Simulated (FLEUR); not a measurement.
## A series of single points on HfWC2

System: HfWC2 (4 atoms in the cell).
Method: Kohn-Sham DFT of a periodic cell, PBEsol, all-electron, no spin polarisation (FLEUR MaX-R8.1 (later development tree)).

The 6 runs differ only in the geometry, by an even scaling of the cell at fixed fractional positions. The structure derives from a Materials Project entry.

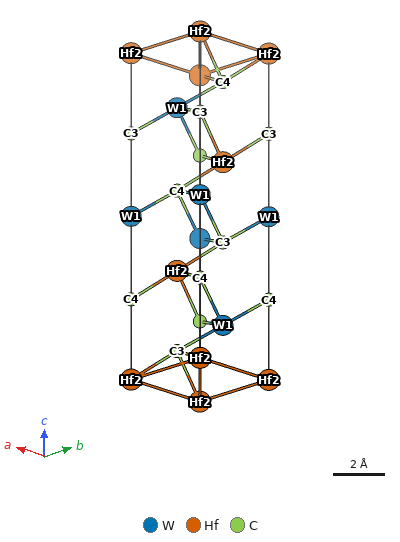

Figure 1. The structure of run 4 (ball-and-stick view of the cell 3 times as large as that of the calculation, set on its symmetry axes, seen at an oblique angle; atoms are numbered from 1 in the order of the input). An atom can appear more than once, as a periodic image.

## Input of run 4
```
<?xml version="1.0" encoding="UTF-8" standalone="no"?>
<fleurInput fleurInputVersion="0.39">
   <comment>
      HfWC2                                                                                               
   </comment>
   <calculationSetup>
      <cutoffs Kmax="5.0" Gmax="15.5" GmaxXC="15.5" numbands="0"/>
      <scfLoop itmax="60" minDistance="0.00001" maxIterBroyd="15" imix="Anderson" alpha="0.05" precondParam="0.0" spinf="2.0" sdNocoIR="T"/>
      <coreElectrons ctail="T" frcor="F" kcrel="0" coretail_lmax="0"/>
      <xcFunctional name="PBEs" relativisticCorrections="F"/>
      <magnetism jspins="1"/>
      <soc l_soc="F" theta="0.0" phi="0.0" spav="F"/>
      <expertModes spex="0" secvar="F"/>
      <geometryOptimization l_f="T" forcealpha="1.0" forcemix="BFGS" epsdisp="0.0005" epsforce="0.0002"/>
      <ldaU l_linMix="F" mixParam="0.05" spinf="1.0"/>
   </calculationSetup>
   <cell>
      <bzIntegration valenceElectrons="62.0" mode="hist" fermiSmearingEnergy="0.00183747">
         <kPointListSelection listName="default-1"/>
         <!-- k-points included here -->
         <xi:include xmlns:xi="http://www.w3.org/2001/XInclude" href="kpts.xml"> </xi:include>
      </bzIntegration>
      <!-- symmetry operations included here -->
      <xi:include xmlns:xi="http://www.w3.org/2001/XInclude" href="sym.xml"> </xi:include>
      <bulkLattice scale="1.0">
         <bravaisMatrix>
            <row-1>    3.0010344275189196     1.7326480345268751     9.8512779341597216</row-1>
            <row-2>   -3.0010344275189196     1.7326480345268751     9.8512779341597216</row-2>
            <row-3>    0.0000000000000000    -3.4652960690537502     9.8512779341597216</row-3>
         </bravaisMatrix>
      </bulkLattice>
   </cell>
   <atomSpecies>
      <species name="Tungsten (W)" element="W" atomicNumber="74">
         <mtSphere radius="2.32" gridPoints="791" logIncrement="0.017"/>
         <atomicCutoffs lmax="10" lnonsphr="10"/>
         <electronConfig flipSpins="F">
            <coreConfig>(1s1/2) (2s1/2) (2p1/2) (2p3/2) (3s1/2) (3p1/2) (3p3/2) (4s1/2) (3d3/2) (3d5/2) (4p1/2) (4p3/2) (4d3/2) (4d5/2)</coreConfig>
            <valenceConfig>(5s1/2) (5p1/2) (5p3/2) (6s1/2) (4f5/2) (4f7/2) (5d3/2) (5d5/2)</valenceConfig>
            <stateOccupation state="(5d3/2)" spinUp="0.800000" spinDown="0.800000"/>
            <stateOccupation state="(5d5/2)" spinUp="1.200000" spinDown="1.200000"/>
         </electronConfig>
         <energyParameters s="6" p="6" d="5" f="4"/>
         <lo type="SCLO" l="0" n="5" eDeriv="0"/>
         <lo type="SCLO" l="1" n="5" eDeriv="0"/>
         <lo type="SCLO" l="2" n="5" eDeriv="2"/>
         <lo type="SCLO" l="3" n="4" eDeriv="2"/>
      </species>
      <species name="Hafnium (Hf)" element="Hf" atomicNumber="72">
         <mtSphere radius="2.45" gridPoints="837" logIncrement="0.016"/>
         <atomicCutoffs lmax="10" lnonsphr="10"/>
         <electronConfig flipSpins="F">
            <coreConfig>(1s1/2) (2s1/2) (2p1/2) (2p3/2) (3s1/2) (3p1/2) (3p3/2) (4s1/2) (3d3/2) (3d5/2) (4p1/2) (4p3/2) (4d3/2) (4d5/2)</coreConfig>
            <valenceConfig>(5s1/2) (5p1/2) (5p3/2) (6s1/2) (4f5/2) (4f7/2) (5d3/2) (5d5/2)</valenceConfig>
            <stateOccupation state="(5d3/2)" spinUp="0.400000" spinDown="0.400000"/>
            <stateOccupation state="(5d5/2)" spinUp="0.600000" spinDown="0.600000"/>
         </electronConfig>
         <energyParameters s="6" p="6" d="5" f="4"/>
         <lo type="SCLO" l="0" n="5" eDeriv="0"/>
         <lo type="SCLO" l="1" n="5" eDeriv="0"/>
         <lo type="SCLO" l="2" n="5" eDeriv="2"/>
         <lo type="SCLO" l="3" n="4" eDeriv="2"/>
      </species>
      <species name="Carbon (C)" element="C" atomicNumber="6">
         <mtSphere radius="1.44" gridPoints="489" logIncrement="0.021"/>
         <atomicCutoffs lmax="8" lnonsphr="8"/>
         <electronConfig flipSpins="F">
            <coreConfig>(1s1/2)</coreConfig>
            <valenceConfig>(2s1/2) (2p1/2) (2p3/2)</valenceConfig>
            <stateOccupation state="(2p1/2)" spinUp="0.333333" spinDown="0.333333"/>
            <stateOccupation state="(2p3/2)" spinUp="0.666667" spinDown="0.666667"/>
         </electronConfig>
         <energyParameters s="2" p="2" d="3" f="4"/>
         <lo type="SCLO" l="0" n="2" eDeriv="2"/>
         <lo type="SCLO" l="1" n="2" eDeriv="2"/>
         <lo type="SCLO" l="2" n="3" eDeriv="2"/>
      </species>
   </atomSpecies>
   <atomGroups>
      <atomGroup species="Tungsten (W)">
         <relPos label="                   1">1.000/2.000 1.000/2.000 1.000/2.000</relPos>
         <force calculate="T" relaxXYZ="TTT"/>
      </atomGroup>
      <atomGroup species="Hafnium (Hf)">
         <relPos label="                   2">.0000000000 .0000000000 .0000000000</relPos>
         <force calculate="T" relaxXYZ="TTT"/>
      </atomGroup>
      <atomGroup species="Carbon (C)">
         <relPos label="                   3">-.2457520000 -.2457520000 -.2457520000</relPos>
         <relPos label="                   4">.2457520000 .2457520000 .2457520000</relPos>
         <force calculate="T" relaxXYZ="TTT"/>
      </atomGroup>
   </atomGroups>
   <output dos="F" band="F" slice="F">
      <checks vchk="F" cdinf="F"/>
      <bandDOS minEnergy="-.5*Htr" maxEnergy="0.5*Htr" sigma="0.015" storeEVData="T"/>
      <vacuumDOS vacdos="F" integ="F" star="F" nstars="0" locx1="0.0" locy1="0.0" locx2="0.0" locy2="0.0" nstm="0" tworkf="0.0"/>
      <unfoldingBand unfoldBand="F" supercellX="1" supercellY="1" supercellZ="1"/>
      <plotting iplot="0" polar="F">
         <plot TwoD="T" vec1="  1.0  0.0  0.0" vec2="  0.0  1.0  0.0" vec3="  0.0  0.0  1.0" zero="  0.0  0.0  0.0" file="plot"/>
      </plotting>
      <chargeDensitySlicing numkpt="0" minEigenval="0.0" maxEigenval="0.0" nnne="0" pallst="F"/>
      <specialOutput eonly="F"/>
      <moessbauerParams electricFieldGradient="T" isomerShift="T" coreHyperfine="T" valenceHyperfine="T"/>
      <magneticCircularDichroism mcd="F" energyLo="-10.0" energyUp="0.0"/>
   </output>
  <!-- We include the file relax.xml here to enable relaxations (see documentation) -->
  <xi:include xmlns:xi="http://www.w3.org/2001/XInclude" href="relax.xml"> <xi:fallback/> </xi:include>
</fleurInput>
```

Command:
```bash
inpgen -f crystal.txt -profile fastHighL; fleur_MPI
```

Run 5 has the same physical settings and fractional positions; its lattice vectors (Å) are:
```
   1.598596    0.922950    5.247596
  -1.598596    0.922950    5.247596
   0.000000   -1.845900    5.247596
```

## Results, with one run withheld

```csv
run,volume per atom (Å³),"free energy per atom, from the lowest run given (meV)"
1,10.703,12.56
2,10.930,1.27
3,11.158,0.00
4,11.386,7.77
5,11.614,?
6,11.841,46.80
```

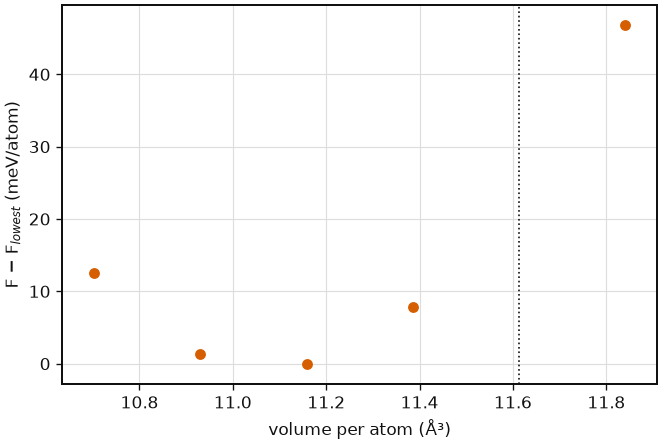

Figure 2. Free energy per atom of the runs given; the dotted line marks run 5.

Fit the runs given and predict run 5.

A cubic polynomial in V^(−2/3) (the Birch–Murnaghan form), fitted to the 5 runs given, misses them by under 0.01 meV per atom. With x = V^(−2/3) − 0.19986 Å⁻², it reads F = 0.60582 − 1751.1 x + 6.1516e+05 x² + 3.1674e+05 x³ (meV per atom). At run 5 it gives 23.69 meV per atom, and the run itself gives 23.64. The fit has its minimum at 11.074 Å³ per atom, where V d²F/dV² gives 321 GPa. Cell shape and fractional positions are held, so this is the stiffness under even scaling; the relaxed bulk modulus wasn't computed.

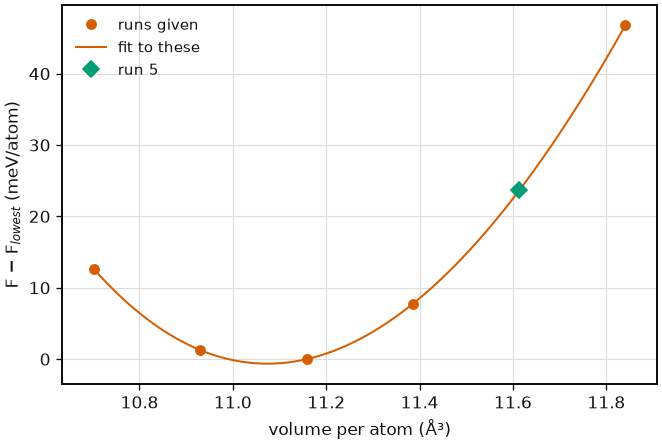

Figure 3. The fit and the withheld run.

## Output (run 5)
```
Welcome to FLEUR        (www.flapw.de)
      MaX-Release 8.1          (www.max-centre.eu)

 ========== k-point set info ==========
 Selected k-point list: default-1
 k-point list type: mesh
 10 x 10 x 10
 Number of k points: 116

 ------------Calculation Setup---------------------------
 Number of MPI-tasks      :            1
 Number of PE/node        :            1
 Number of OMP-threads    :            1
 Most efficient MPI parallelization for:
           1           2           4          29          58         116
 Additional eigenvalue parallelization possible
 Number of basis functions:          786
 Approximate size of matrices (H+S) per k-point:         0.009 GB
 --------------------------------------------------------

 Iteration:     1   Distance:      25.74298299 me/bohr^3

 Iteration:     2   Distance:      21.57129118 me/bohr^3

 Iteration:     3   Distance:       8.66170407 me/bohr^3

 Iteration:     4   Distance:       7.89379006 me/bohr^3

 Iteration:     5   Distance:       6.01439715 me/bohr^3

 Iteration:     6   Distance:       2.94503700 me/bohr^3

 Iteration:     7   Distance:       2.02430566 me/bohr^3

 Iteration:     8   Distance:       0.35106201 me/bohr^3

 Iteration:     9   Distance:       0.29489365 me/bohr^3

 Iteration:    10   Distance:       0.15195274 me/bohr^3

 Iteration:    11   Distance:       0.07335531 me/bohr^3

 Iteration:    12   Distance:       0.04354523 me/bohr^3

 Iteration:    13   Distance:       0.00558811 me/bohr^3

 Iteration:    14   Distance:       0.00424971 me/bohr^3

 Iteration:    15   Distance:       0.00068361 me/bohr^3

 Iteration:    16   Distance:       0.00062395 me/bohr^3

 Iteration:    17   Distance:       0.00042981 me/bohr^3

 Iteration:    18   Distance:       0.00017511 me/bohr^3

 Iteration:    19   Distance:       0.00006769 me/bohr^3

 Iteration:    20   Distance:       0.00001532 me/bohr^3

 Iteration:    21   Distance:       0.00001294 me/bohr^3

 Iteration:    22   Distance:       0.00000376 me/bohr^3

 ********************************************************************
 Run finished successfully
 Stop message:
   all done
 ********************************************************************
```

Notes: Spin–orbit coupling is left out, which matters for Hf and W.

Wall-clock times with 4 atoms in the input: PBEsol equation of state (5 runs), 12 to 14 min each; PBEsol single point, 23 min. They ran on one thread of Arm Neoverse V2. This isn't a like-for-like benchmark. The hosts were shared with other jobs, which can slow a run.
